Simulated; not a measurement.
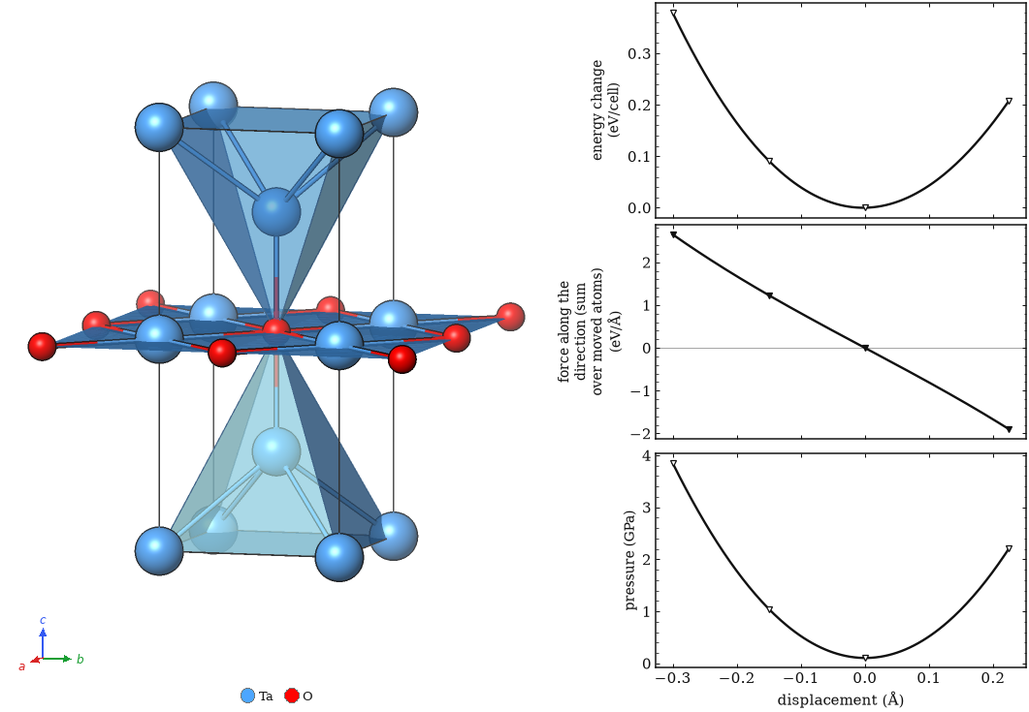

The plot gives the computed energy change, force along the direction (sum over moved atoms) and pressure against displacement for Ta₄O, space group P4/mmm (No. 123). The cell is drawn beside the plot.

Structure:
```yaml
crystal:
  lattice:
    - [3.25471, 0.00000, 0.00000]
    - [0.00000, 3.25471, 0.00000]
    - [0.00000, 0.00000, 7.39539]
  atoms:
    - { symbol: Ta, position: [0.00000, 0.00000, 0.50000] }
    - { symbol: Ta, position: [0.50000, 0.50000, 0.78291] }
    - { symbol: Ta, position: [0.50000, 0.50000, 0.21709] }
    - { symbol: Ta, position: [0.00000, 0.00000, 0.00000] }
    - { symbol: O, position: [0.50000, 0.50000, 0.50000] }
```

Method: all atoms of one element of a crystal moved along a line, all else fixed, by plane-wave density functional theory with PAW datasets, free energies less that of the undisturbed cell, pressure positive in compression; scalar-relativistic. Level: PBE, no spin polarisation.

wave cutoff 420 eV; k mesh 14×14×8; occupations Gaussian; smearing width 0.15 eV; k shift (0, 0, 0) (mesh steps); start relaxed; moved element Ta; direction (0.5774, 0.5774, 0.5774) (Cartesian unit vector).

Question: Does the undistorted structure sit at the bottom of the curve?

Answer: Yes: the energy rises on both sides of the starting structure, which is therefore a minimum along this path.

Question: How does the force along the direction (sum over moved atoms) vary with displacement?

Answer: It falls from 2.65 eV/Å at displacement −0.300 Å to −1.90 eV/Å at 0.225 Å, and changes sign near 0.00 Å.

The computed values:

```json
{"displacement (Å)": "-0.300", "energy change (eV/cell)": "0.3785", "force along the direction (sum over moved atoms) (eV/Å)": "2.65", "pressure (GPa)": "3.848"}
{"displacement (Å)": "-0.150", "energy change (eV/cell)": "0.0913", "force along the direction (sum over moved atoms) (eV/Å)": "1.23", "pressure (GPa)": "1.046"}
{"displacement (Å)": "0.000", "energy change (eV/cell)": "0.0000", "force along the direction (sum over moved atoms) (eV/Å)": "0.00", "pressure (GPa)": "0.104"}
{"displacement (Å)": "0.225", "energy change (eV/cell)": "0.2083", "force along the direction (sum over moved atoms) (eV/Å)": "-1.90", "pressure (GPa)": "2.212"}
```

Timing: 4 of the runs behind this (PBE single point; inputs of 5 atoms) took 21 to 86 s of wall time each, on one thread of Arm Neoverse V2. Launch command: `dft run input.yaml --threads 1 --pin off --max-ram 2560MiB --backend cpu --events-out ev --progress --plain --runs-dir out`. The hosts were shared, so the times are rough. The program was a development build.
